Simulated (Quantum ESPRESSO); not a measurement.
# Angle-resolved view of bilayer T-TiS2, part 6 of 9

Wanted: the bands by layer, the work function or ionisation potential, and valence spectra of bilayer T-TiS2.

Quantum ESPRESSO 7.5; DFT, PBE, plane waves, ultrasoft GBRV pseudopotentials, scalar-relativistic.

So far, work function, upper face (eV): step 7 (planar potential and vacuum level) 5.81.

## 8. Projected DOS and spectra

projwfc.x splits the states by atom and shell, which the spectra need, since each shell has its own cross section.

The input, projwfc.in:

```
&projwfc
  prefix = 'pes'
  outdir = './tmp'
  filpdos = 'pes'
  ngauss = 0
  degauss = 0.00882
  DeltaE = 0.05
  Emin = -29.01
  Emax = 12.99
/
```

Run with:

```
$ OMP_NUM_THREADS=1 mpirun -n 4 projwfc.x -in projwfc.in > projwfc.out
```

The program printed:

```text
[banner, memory and clock lines left out]
Program PROJWFC v.7.5 starts

          URL

     ./tmp/pes.save/

     IMPORTANT: XC functional enforced from input :
     Exchange-correlation= PBE
                           (   1   4   3   4   0   0   0)
     Any further DFT definition will be discarded
     Please, verify this is what you really want

     Check: negative core charge=   -0.000002

     negative rho (up, down):  5.634E-03 0.000E+00

     Gaussian broadening (read from input): ngauss,degauss=   0    0.008820

     Calling projwave ....
     one sub-group per band group will be used

     linear algebra parallelized on   4 procs

  Problem Sizes
  natomwfc =           36
  nx       =           18
  nbnd     =           32
  nkstot   =           19
  npwx     =         1690
  nkb      =          108

     Atomic states used for projection
     (read from pseudopotential files):

     state #   1: atom   1 (S  ), wfc  1 (l=0 m= 1)
     state #   2: atom   1 (S  ), wfc  2 (l=1 m= 1)
     state #   3: atom   1 (S  ), wfc  2 (l=1 m= 2)
     state #   4: atom   1 (S  ), wfc  2 (l=1 m= 3)
     state #   5: atom   2 (Ti ), wfc  1 (l=0 m= 1)
     state #   6: atom   2 (Ti ), wfc  2 (l=1 m= 1)
     state #   7: atom   2 (Ti ), wfc  2 (l=1 m= 2)
     state #   8: atom   2 (Ti ), wfc  2 (l=1 m= 3)
     state #   9: atom   2 (Ti ), wfc  3 (l=0 m= 1)
     state #  10: atom   2 (Ti ), wfc  4 (l=2 m= 1)
     state #  11: atom   2 (Ti ), wfc  4 (l=2 m= 2)
     state #  12: atom   2 (Ti ), wfc  4 (l=2 m= 3)
     state #  13: atom   2 (Ti ), wfc  4 (l=2 m= 4)
     state #  14: atom   2 (Ti ), wfc  4 (l=2 m= 5)
     state #  15: atom   3 (S  ), wfc  1 (l=0 m= 1)
     state #  16: atom   3 (S  ), wfc  2 (l=1 m= 1)
     state #  17: atom   3 (S  ), wfc  2 (l=1 m= 2)
     state #  18: atom   3 (S  ), wfc  2 (l=1 m= 3)
     state #  19: atom   4 (S  ), wfc  1 (l=0 m= 1)
     state #  20: atom   4 (S  ), wfc  2 (l=1 m= 1)
     state #  21: atom   4 (S  ), wfc  2 (l=1 m= 2)
     state #  22: atom   4 (S  ), wfc  2 (l=1 m= 3)
     state #  23: atom   5 (Ti ), wfc  1 (l=0 m= 1)
     state #  24: atom   5 (Ti ), wfc  2 (l=1 m= 1)
     state #  25: atom   5 (Ti ), wfc  2 (l=1 m= 2)
     state #  26: atom   5 (Ti ), wfc  2 (l=1 m= 3)
     state #  27: atom   5 (Ti ), wfc  3 (l=0 m= 1)
     state #  28: atom   5 (Ti ), wfc  4 (l=2 m= 1)
     state #  29: atom   5 (Ti ), wfc  4 (l=2 m= 2)
     state #  30: atom   5 (Ti ), wfc  4 (l=2 m= 3)
     state #  31: atom   5 (Ti ), wfc  4 (l=2 m= 4)
     state #  32: atom   5 (Ti ), wfc  4 (l=2 m= 5)
     state #  33: atom   6 (S  ), wfc  1 (l=0 m= 1)
     state #  34: atom   6 (S  ), wfc  2 (l=1 m= 1)
     state #  35: atom   6 (S  ), wfc  2 (l=1 m= 2)
     state #  36: atom   6 (S  ), wfc  2 (l=1 m= 3)

 k =   0.0000000000  0.0000000000  0.0000000000
==== e(   1) =   -56.54789 eV ====
     psi = 0.489*[#   5]+0.489*[#  23]+0.004*[#   2]+0.004*[#  34]+0.004*[#  16]
          +0.004*[#  20]+0.002*[#   9]+0.002*[#  27]+0.001*[#  15]+0.001*[#  19]

    |psi|^2 = 1.000
==== e(   2) =   -56.54789 eV ====
     psi = 0.488*[#   5]+0.488*[#  23]+0.005*[#  16]+0.005*[#  20]+0.004*[#   2]
          +0.004*[#  34]+0.002*[#   9]+0.002*[#  27]
    |psi|^2 = 1.000
==== e(   3) =   -32.78569 eV ====
     psi = 0.494*[#   6]+0.494*[#  24]+0.002*[#  15]+0.002*[#  19]+0.002*[#   1]
          +0.002*[#  33]
    |psi|^2 = 0.999
==== e(   4) =   -32.78560 eV ====
     psi = 0.494*[#   6]+0.494*[#  24]+0.002*[#   1]+0.002*[#  15]+0.002*[#  19]
          +0.002*[#  33]
    |psi|^2 = 0.999
==== e(   5) =   -32.73004 eV ====
     psi = 0.249*[#   7]+0.249*[#   8]+0.249*[#  25]+0.249*[#  26]
    |psi|^2 = 0.999
==== e(   6) =   -32.73004 eV ====
     psi = 0.249*[#   7]+0.249*[#   8]+0.249*[#  25]+0.249*[#  26]
    |psi|^2 = 0.999
==== e(   7) =   -32.73004 eV ====
     psi = 0.249*[#   7]+0.249*[#   8]+0.249*[#  25]+0.249*[#  26]
    |psi|^2 = 0.999
==== e(   8) =   -32.73004 eV ====
     psi = 0.249*[#   7]+0.249*[#   8]+0.249*[#  25]+0.249*[#  26]
    |psi|^2 = 0.999
==== e(   9) =   -12.81179 eV ====
     psi = 0.226*[#  15]+0.226*[#  19]+0.167*[#   9]+0.167*[#  27]+0.100*[#   1]
          +0.100*[#  33]+0.004*[#   5]+0.004*[#  23]+0.003*[#   2]+0.003*[#  34]

    |psi|^2 = 1.000
==== e(  10) =   -12.57272 eV ====
     psi = 0.179*[#   1]+0.179*[#  33]+0.167*[#   9]+0.167*[#  27]+0.138*[#  15]
          +0.138*[#  19]+0.008*[#  16]+0.008*[#  20]+0.005*[#   5]+0.005*[#  23]
          +0.003*[#   2]+0.003*[#  34]
    |psi|^2 = 1.000
==== e(  11) =   -11.61266 eV ====
     psi = 0.305*[#   1]+0.305*[#  33]+0.178*[#  15]+0.178*[#  19]+0.007*[#  16]
          +0.007*[#  20]+0.004*[#   9]+0.004*[#  27]+0.004*[#   6]+0.004*[#  24]

    |psi|^2 = 0.997
==== e(  12) =   -11.31351 eV ====
     psi = 0.263*[#  15]+0.263*[#  19]+0.228*[#   1]+0.228*[#  33]+0.005*[#   6]
          +0.005*[#  24]+0.001*[#  16]+0.001*[#  20]
    |psi|^2 = 0.996
==== e(  13) =    -4.18761 eV ====
     psi = 0.256*[#  16]+0.256*[#  20]+0.118*[#   2]+0.118*[#  34]+0.064*[#  10]
          +0.064*[#  28]+0.023*[#   9]+0.023*[#  27]+0.023*[#   1]+0.023*[#  33]
          +0.007*[#  15]+0.007*[#  19]+0.005*[#   5]+0.005*[#  23]
    |psi|^2 = 0.991
==== e(  14) =    -3.35572 eV ====
     psi = 0.220*[#   2]+0.220*[#  34]+0.103*[#  16]+0.103*[#  20]+0.092*[#  10]
          +0.092*[#  28]+0.031*[#  15]+0.031*[#  19]+0.022*[#   9]+0.022*[#  27]
          +0.017*[#   1]+0.017*[#  33]+0.005*[#   5]+0.005*[#  23]
    |psi|^2 = 0.983
==== e(  15) =    -1.67052 eV ====
     psi = 0.086*[#  13]+0.086*[#  14]+0.086*[#  31]+0.086*[#  32]+0.069*[#  17]
          +0.069*[#  18]+0.069*[#  21]+0.069*[#  22]+0.058*[#   3]+0.058*[#   4]
          +0.058*[#  35]+0.058*[#  36]+0.033*[#  11]+0.033*[#  12]+0.033*[#  29]
          +0.033*[#  30]
    |psi|^2 = 0.983
==== e(  16) =    -1.67052 eV ====
     psi = 0.086*[#  13]+0.086*[#  14]+0.086*[#  31]+0.086*[#  32]+0.069*[#  17]
          +0.069*[#  18]+0.069*[#  21]+0.069*[#  22]+0.058*[#   3]+0.058*[#   4]
          +0.058*[#  35]+0.058*[#  36]+0.033*[#  11]+0.033*[#  12]+0.033*[#  29]
          +0.033*[#  30]
    |psi|^2 = 0.983
[...]
psi = 0.087*[#  13]+0.087*[#  14]+0.087*[#  31]+0.087*[#  32]+0.065*[#  17]
          +0.065*[#  18]+0.065*[#  21]+0.065*[#  22]+0.060*[#   3]+0.060*[#   4]
          +0.060*[#  35]+0.060*[#  36]+0.034*[#  11]+0.034*[#  12]+0.034*[#  29]
          +0.034*[#  30]
[...]
psi = 0.087*[#  13]+0.087*[#  14]+0.087*[#  31]+0.087*[#  32]+0.065*[#  17]
          +0.065*[#  18]+0.065*[#  21]+0.065*[#  22]+0.060*[#   3]+0.060*[#   4]
          +0.060*[#  35]+0.060*[#  36]+0.034*[#  11]+0.034*[#  12]+0.034*[#  29]
          +0.034*[#  30]
[...]
+0.019*[#  32]
[...]
+0.022*[#  32]
[...]
+0.002*[#  33]+0.002*[#  15]+0.002*[#  19]
[...]
+0.002*[#  33]+0.001*[#   2]+0.001*[#  34]
[...]
+0.013*[#  31]+0.013*[#  32]
[...]
+0.003*[#  27]+0.001*[#   1]+0.001*[#  33]
[...]
+0.002*[#   2]+0.002*[#  34]+0.001*[#  10]+0.001*[#  28]
[...]
+0.001*[#   2]+0.001*[#  34]
[...]
k =   0.0000000000  0.1924500897  0.0000000000
[...]
psi = 0.249*[#   7]+0.249*[#   8]+0.249*[#  25]+0.249*[#  26]
[...]
psi = 0.249*[#   7]+0.249*[#   8]+0.249*[#  25]+0.249*[#  26]
[...]
+0.003*[#  21]+0.003*[#  22]+0.003*[#   2]+0.003*[#  34]
[...]
+0.001*[#  17]+0.001*[#  18]+0.001*[#  21]+0.001*[#  22]
[...]
+0.002*[#  31]+0.002*[#  32]
[...]
+0.002*[#   9]+0.002*[#  27]+0.002*[#  33]
[...]
+0.002*[#  34]+0.001*[#   5]+0.001*[#  23]
[...]
+0.003*[#  19]+0.002*[#   6]+0.002*[#  24]
[...]
+0.003*[#  33]+0.002*[#  15]+0.002*[#  19]
[...]
+0.008*[#  21]+0.008*[#  22]+0.002*[#  15]+0.002*[#  19]
[...]
k =   0.0000000000  0.2886751346  0.0000000000
[...]
+0.001*[#  21]+0.001*[#  22]+0.001*[#  35]+0.001*[#  36]
[...]
+0.001*[#  21]+0.001*[#  22]+0.001*[#  35]+0.001*[#  36]
[...]
+0.001*[#  20]+0.001*[#  34]
[...]
+0.001*[#  27]+0.001*[#  34]
[...]
psi = 0.249*[#   7]+0.249*[#   8]+0.249*[#  25]+0.249*[#  26]
[...]
psi = 0.249*[#   7]+0.249*[#   8]+0.249*[#  25]+0.249*[#  26]
[...]
+0.001*[#  25]+0.001*[#  26]
[...]
+0.001*[#   7]+0.001*[#   8]+0.001*[#  25]+0.001*[#  26]
[...]
+0.001*[#  17]+0.001*[#  18]+0.001*[#  21]+0.001*[#  22]
[...]
+0.010*[#   9]+0.010*[#  27]+0.007*[#   1]+0.007*[#  33]
[...]
k =   0.0000000000  0.3849001795  0.0000000000
[...]
+0.001*[#  19]+0.001*[#  33]
[...]
psi = 0.248*[#   7]+0.248*[#   8]+0.248*[#  25]+0.248*[#  26]
[...]
psi = 0.248*[#   7]+0.248*[#   8]+0.248*[#  25]+0.248*[#  26]
[...]
+0.002*[#  31]+0.002*[#  32]
[...]
+0.001*[#   2]+0.001*[#  34]
[...]
+0.001*[#  23]+0.001*[#  24]
[...]
k =   0.0000000000  0.4811252243  0.0000000000
[...]
psi = 0.248*[#   7]+0.248*[#   8]+0.248*[#  25]+0.248*[#  26]
[...]
psi = 0.248*[#   7]+0.248*[#   8]+0.248*[#  25]+0.248*[#  26]
[...]
k =   0.0000000000 -0.5773502692  0.0000000000
[...]
psi = 0.248*[#   7]+0.248*[#   8]+0.248*[#  25]+0.248*[#  26]
[...]
psi = 0.248*[#   7]+0.248*[#   8]+0.248*[#  25]+0.248*[#  26]
[...]
k =   0.0833333333  0.1443375674  0.0000000000
[...]
psi = 0.248*[#   7]+0.248*[#   8]+0.248*[#  25]+0.248*[#  26]
[...]
psi = 0.248*[#   7]+0.248*[#   8]+0.248*[#  25]+0.248*[#  26]
[...]
psi = 0.249*[#   7]+0.249*[#   8]+0.249*[#  25]+0.249*[#  26]
[...]
psi = 0.249*[#   7]+0.249*[#   8]+0.249*[#  25]+0.249*[#  26]
[...]
k =   0.0833333333  0.2405626123  0.0000000000
[...]
psi = 0.088*[#  17]+0.088*[#  18]+0.
[... cut ...]
[...]
+0.007*[#  19]+0.002*[#   9]+0.002*[#  27]
[...]
+0.001*[#  10]+0.001*[#  28]
[...]
+0.002*[#  24]+0.001*[#   9]+0.001*[#  27]
[...]
+0.001*[#  31]+0.001*[#  32]
[...]
+0.001*[#   8]+0.001*[#  25]+0.001*[#  26]
[...]
+0.002*[#  33]+0.001*[#   9]+0.001*[#  27]
[...]
+0.001*[#  35]+0.001*[#  36]
[...]
+0.001*[#  16]+0.001*[#  20]+0.001*[#  10]+0.001*[#  28]
[...]
+0.002*[#   2]+0.002*[#  34]+0.001*[#   9]+0.001*[#  27]
[...]
k =   0.1666666667  0.2886751349  0.0000000000
[...]
+0.001*[#  21]+0.001*[#  22]+0.001*[#  35]+0.001*[#  36]
[...]
+0.001*[#  21]+0.001*[#  22]+0.001*[#  35]+0.001*[#  36]
[...]
+0.021*[#  26]
[...]
+0.021*[#  26]
[...]
+0.041*[#  24]
[...]
+0.041*[#  24]
[...]
+0.001*[#  25]+0.001*[#  26]
[...]
+0.002*[#   7]+0.002*[#   8]+0.002*[#  25]+0.002*[#  26]
[...]
+0.001*[#  22]
[...]
+0.001*[#  17]+0.001*[#  18]+0.001*[#  21]+0.001*[#  22]
[...]
+0.002*[#  34]
[...]
+0.001*[#  33]+0.001*[#   9]+0.001*[#  27]
[...]
+0.004*[#   1]+0.004*[#  33]+0.003*[#  15]+0.003*[#  19]
[...]
+0.002*[#  34]+0.002*[#  16]+0.002*[#  20]
[...]
+0.001*[#  33]
[...]
+0.002*[#  10]+0.002*[#  28]
    |psi|^2 = 0.980
==== e(  23) =    -0.25938 eV ====
     psi = 0.158*[#   2]+0.158*[#  34]+0.119*[#  16]+0.119*[#  20]+0.052*[#   3]
[...]
+0.002*[#  10]+0.002*[#  28]
    |psi|^2 = 0.990
==== e(  24) =    -0.02309 eV ====
     psi = 0.147*[#  16]+0.147*[#  20]+0.124*[#   2]+0.124*[#  34]+0.048*[#   3]
[...]
+0.002*[#  12]+0.002*[#  29]+0.002*[#  30]
    |psi|^2 = 0.990
==== e(  25) =     1.78476 eV ====
     psi = 0.186*[#  10]+0.186*[#  28]+0.091*[#  13]+0.091*[#  14]+0.091*[#  31]
[...]
+0.002*[#  27]+0.001*[#   1]+0.001*[#  33]
    |psi|^2 = 0.953
==== e(  26) =     1.88832 eV ====
     psi = 0.141*[#  10]+0.141*[#  28]+0.092*[#  13]+0.092*[#  14]+0.092*[#  31]
[...]
+0.002*[#  21]+0.002*[#  22]
    |psi|^2 = 0.960
==== e(  27) =     2.30533 eV ====
     psi = 0.132*[#  13]+0.132*[#  14]+0.132*[#  31]+0.132*[#  32]+0.034*[#   3]
[...]
+0.002*[#  15]+0.002*[#  19]
    |psi|^2 = 0.956
==== e(  28) =     2.46591 eV ====
     psi = 0.109*[#  13]+0.109*[#  14]+0.109*[#  31]+0.109*[#  32]+0.051*[#  11]
          +0.051*[#  12]+0.051*[#  29]+0.051*[#  30]+0.035*[#   3]+0.035*[#   4]
          +0.035*[#  35]+0.035*[#  36]+0.029*[#  17]+0.029*[#  18]+0.029*[#  21]
          +0.029*[#  22]+0.017*[#  16]+0.017*[#  20]+0.012*[#   2]+0.012*[#  34]
          +0.001*[#   9]+0.001*[#  10]+0.001*[#  27]+0.001*[#  28]
    |psi|^2 = 0.963
==== e(  29) =     2.90869 eV ====
     psi = 0.213*[#  10]+0.213*[#  28]+0.079*[#  13]+0.079*[#  14]+0.079*[#  31]
          +0.079*[#  32]+0.026*[#  11]+0.026*[#  12]+0.026*[#  29]+0.026*[#  30]
          +0.013*[#   2]+0.013*[#  34]+0.012*[#  17]+0.012*[#  18]+0.012*[#  21]
          +0.012*[#  22]+0.010*[#   3]+0.010*[#   4]+0.010*[#  35]+0.010*[#  36]
          +0.008*[#  16]+0.008*[#  20]+0.003*[#   9]+0.003*[#  27]+0.001*[#  15]
          +0.001*[#  19]
    |psi|^2 = 0.987
==== e(  30) =     3.06462 eV ====
     psi = 0.221*[#  10]+0.221*[#  28]+0.077*[#  13]+0.077*[#  14]+0.077*[#  31]
          +0.077*[#  32]+0.021*[#   3]+0.021*[#   4]+0.021*[#  35]+0.021*[#  36]
          +0.02
```

Wall time 1.9 s (4 MPI ranks of Intel Xeon Platinum 8259CL at 2.50GHz (Skylake/Cascade Lake), shared host).

This step gave:

* share of occupied states in no projected shell: 0.0123 of the occupied states in the window
* DOS at the Fermi level: 0.8486 states/eV/cell

The DOS has structure finer than the step of the table below, so its rows give means over 1 eV, whole bins alone (the curve runs from -15.6 to 2.63 eV). Peaks (eV: height): total -12.0: 11.2, -4.1: 6.62, -2.8: 12.3, 1.6: 11.3; S 3p -4.4: 5.22, -3.5: 3.39, -2.8: 8.42, -1.4: 5.15; Ti 3d -2.7: 3.9, 0.7: 4.39, 1.7: 9.47; S 3s -12.0: 10.3; Ti 4s -13.3: 0.409, -5.2: 0.288, -4.8: 0.333, 2.0: 0.121.

* holds the states left over by the projection beside any projected weight of its own. The DOS by E, zero at the Fermi level; means over each step; values in states/eV/cell:

```csv
E (eV),total,S 3p,Ti 3d,S 3s,Ti 4s,Ti 4p*
-15,0,0,0,0,0,0
-14,0.235,0.00382,9.3e-5,0.156,0.0744,3.5e-4
-13,1.72,0.0551,0.0129,1.31,0.331,0.00908
-12,6.04,0.101,0.257,5.49,0.146,0.0411
-11,8.5e-4,1.1e-5,3.4e-5,8.0e-4,2.4e-6,6.4e-6
-10,0,0,0,0,0,0
-9,0,0,0,0,0,0
-8,0,0,0,0,0,0
-7,0,0,0,0,0,0
-6,0.0106,0.00764,0.00133,9.2e-5,0.00147,1.0e-4
-5,2.65,1.98,0.345,0.0561,0.225,0.0382
-4,5.14,3.97,0.725,0.152,0.186,0.109
-3,7.35,5.06,1.95,0.105,0.0758,0.148
-2,5.28,4.16,0.867,0.102,0.0447,0.109
-1,3.29,2.76,0.427,0.0310,0.00750,0.0632
0,1.49,0.420,0.967,0.0138,0.00866,0.0836
1,4.43,0.799,3.40,0.0199,0.0182,0.192
2,6.36,0.816,5.38,0.00984,0.0423,0.113
```

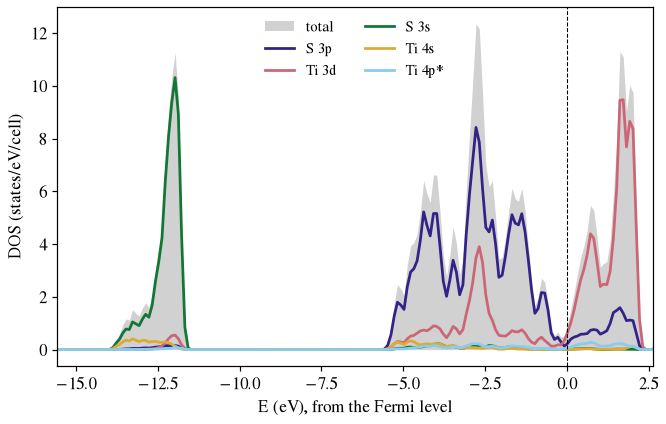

DOS against E.

This run's widths, added to any smearing of the DOS itself: Gaussian 0.35 eV, Lorentzian 0.05 eV plus 0.08 an eV of depth. Intensity against binding energy, zero at the Fermi level; values in % of the maximum within 13 eV:

| binding energy (eV) | 21.2 eV | 150 eV | 1253.6 eV | 1486.7 eV | 9251.7 eV |
| --- | --- | --- | --- | --- | --- |
| 0 | 6.16 | 6.19 | 3.56 | 3.07 | 0.851 |
| 2 | 50.7 | 51.4 | 40.9 | 35.6 | 9.38 |
| 4 | 48.4 | 49.8 | 42.6 | 37.5 | 12.4 |
| 6 | 3.10 | 3.42 | 3.61 | 3.28 | 1.70 |
| 8 | 0.600 | 1.22 | 2.48 | 2.42 | 2.12 |
| 10 | 0.270 | 2.50 | 7.43 | 7.40 | 7.28 |
| 12 | - | 30.5 | 97.8 | 97.7 | 97.7 |
| 14 | - | 4.55 | 15.2 | 15.2 | 15.4 |

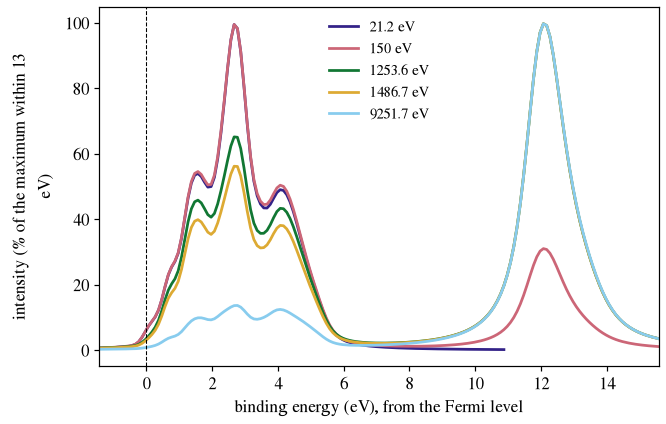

Intensity against binding energy.

Maxima picked by a test of local sharpness, so broad peaks and shoulders can be missing; peaks within 0.45 eV of a curve's cut are left out. Valence peaks, by row:

```
photon energy (eV)  binding energy (eV)  height (% of the maximum within 13 eV)  main shell  its share (%)
              21.2                4.099                                   49.14        S 3p          69.68
              21.2                2.699                                     100        S 3p          51.43
              21.2                1.549                                   54.07        S 3p          73.38
               150                 12.1                                   31.11        S 3s          87.58
               150                4.099                                   50.48        S 3p          68.19
               150                2.699                                     100        S 3p          51.41
               150                1.549                                   54.66        S 3p           72.8
              1254                 12.1                                     100        S 3s          97.77
              1254                4.099                                   43.46        S 3p          79.78
              1254                2.699                                   65.56        S 3p          79.66
              1254                1.549                                   45.92        S 3p          87.59
              1487                 12.1                                     100        S 3s          97.96
              1487                4.099                                   38.24        S 3p          78.57
              1487                2.699                                   56.55        S 3p          80.05
              1487                1.549                                   39.94        S 3p          87.27
              9252                 12.1                                     100        S 3s          98.46
              9252                4.049                                   12.48        S 3p          45.57
              9252                2.749                                   13.74        S 3p          63.05
              9252                1.599                                    9.95        S 3p          66.57
```

The intensity has structure finer than the step of the table below, so its rows give means over 2 eV, whole bins alone (the curve runs from -15.6 to 1.43 eV). Peaks (eV: height): S K-beta -2.7: 99.9; S K-beta, E along x -2.7: 100; S K-beta, E along y -2.7: 100; S K-beta, E along z -2.9: 102; S L2,3 -12.1: 99.8.

Shapes are the site's partial DOS without matrix elements, which overweights lines from ligand s bands. Intensity against emission energy less the core level's binding energy, zero at the Fermi level; means over each step; values in % of the unpolarised maximum:

```
emission energy less the core level's binding energy (eV)  S K-beta  S K-beta, E along x  S K-beta, E along y  S K-beta, E along z  S L2,3  Ti L-alpha
                                                      -14     0.859                0.813                0.813                0.950    18.0       0.953
                                                      -12      1.59                 1.46                 1.46                 1.86    67.1        4.35
                                                      -10      1.39                 1.38                 1.38                 1.41    8.78        1.01
                                                       -8      2.78                 2.87                 2.87                 2.59    2.09       0.907
                                                       -6      15.1                 16.4                 16.4                 12.7    1.33        5.03
                                                       -4      68.1                 69.1                 69.1                 66.2    3.74        35.1
                                                       -2      84.0                 80.8                 80.8                 90.5    3.07        53.1
                                                        0      20.0                 18.6                 18.6                 22.5   0.477        8.55
```

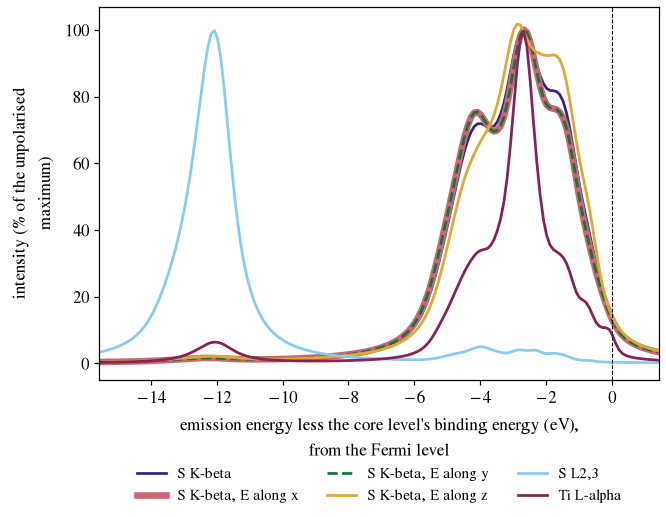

Intensity, plotted against emission energy less the core level's binding energy.

(Continued in part 7 of 9.)

[Logs are printed without paths, hosts, clocks, repeated set-up lines and the standing remarks that a program may print on its own settings, such as how far it seeks lower states.]

[Hosts, paths, dates, database ids (printed as entryN), source tags and the programs' standing remarks are cut or masked in the printed files.]

[Maps of the electrostatic potential energy from the unnamed code leave out the sawtooth potential of an applied field or a dipole correction, so their vacuum need not be flat; work functions include it.]
